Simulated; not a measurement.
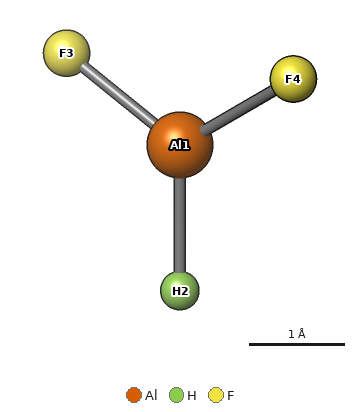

Figure 1. The structure as given in the input (ball-and-stick view, seen at a tilt; atoms are numbered from 1 in the order of the input). Sticks mark near contacts.

AlHF$_{2}$: single-point calculation

AlHF$_{2}$, computed with RKS wB97X-V/def2-TZVPP.

The geometry comes from this level: PBE0-D4/def2-TZVP.

### Output
```
Functional definition: wB97X-V
  name "wB97X-V"
  cite "Mardirossian & Head-Gordon, Phys. Chem. Chem. Phys. 16, 9904 (2014) doi:10.1039/C3CP54374A"
  cite "Becke, J. Chem. Phys. 107, 8554 (1997) doi:10.1063/1.475007"
  cite "Vydrov & Van Voorhis, J. Chem. Phys. 133, 244103 (2010) doi:10.1063/1.3521275"
  parameter omega = 0.3/bohr
  parameter cx = 0.167
  parameter cx1 = 0.603
  parameter cx2 = 1.194
  parameter css0 = 0.556
  parameter css1 = -0.257
  parameter cos0 = 1.219
  parameter cos1 = -1.850
  parameter b = 6.0
  parameter c = 0.01
  exchange = spin_sum(e_x_unif_sr(omega)*poly(b97_u_x, 1 - cx, cx1, cx2)) + cx*exact_x_sr(omega) + exact_x_lr(omega)
  correlation = spin_sum(e_c_pw_same_spin*poly(b97_u_same, css0, css1))
      + integral(e_c_pw_opposite_spin*poly(b97_u_opposite, cos0, cos1)) + vv10(b, c)
659 factors; their error is unknown
138 factors; integrals over basis functions are off by at most 1.5e-5 eV
mean field evaluation 1: about -12046.8378 eV, gradient 5.0e1 eV
mean field evaluation 2: about -12045.7410 eV, gradient 6.3e1 eV
mean field evaluation 4: about -12050.6447 eV, gradient 3.0e-1 eV
mean field evaluation 8: about -12050.6650 eV, gradient 8.8e-2 eV
mean field -12050.66500166 eV, -442.8537705769 hartree, gradient 5.9e-5 eV, S^2 0.000000; 0 other end points of the search recorded, 0 dependent functions left out
reference -12050.66499986 eV, -442.8537705108 hartree; 16, 16 occupied and 102, 102 virtual orbitals, 659 factors
Total energy: -12050.66499986 eV, -442.8537705108 hartree
```

This output came from the following input.

### Input
```yaml
crystal:
  periodic: [false, false, false]
  atoms:
    - {symbol: Al, position_ang: [-0.773503, -1.030462, 0.008952]}
    - {symbol: H, position_ang: [-1.914170, 0.016683, -0.175834]}
    - {symbol: F, position_ang: [-0.027847, -1.704157, -1.285689]}
    - {symbol: F, position_ang: [-0.283724, -1.490786, 1.503670]}
basis:
  gaussian: {orbitals: def2-TZVPP}
hamiltonian: {xc: {name: wB97X-V}}
```

Launch command:
```bash
dft run in.yaml --threads 4 --pin off --events-out ev --progress --plain --max-ram 9574MiB
```

### Key numbers

| quantity | value |
| --- | --- |
| outcome | converged |
| total energy | −12050.6650 eV |
| SCF solution under orbital rotations | stable |
| hardware | 4 threads of AMD EPYC, 180 GiB of memory available, shared host |
| wall time | 3.2 s (CPU time 9.9 s) |
| peak memory | 0.42 GiB |
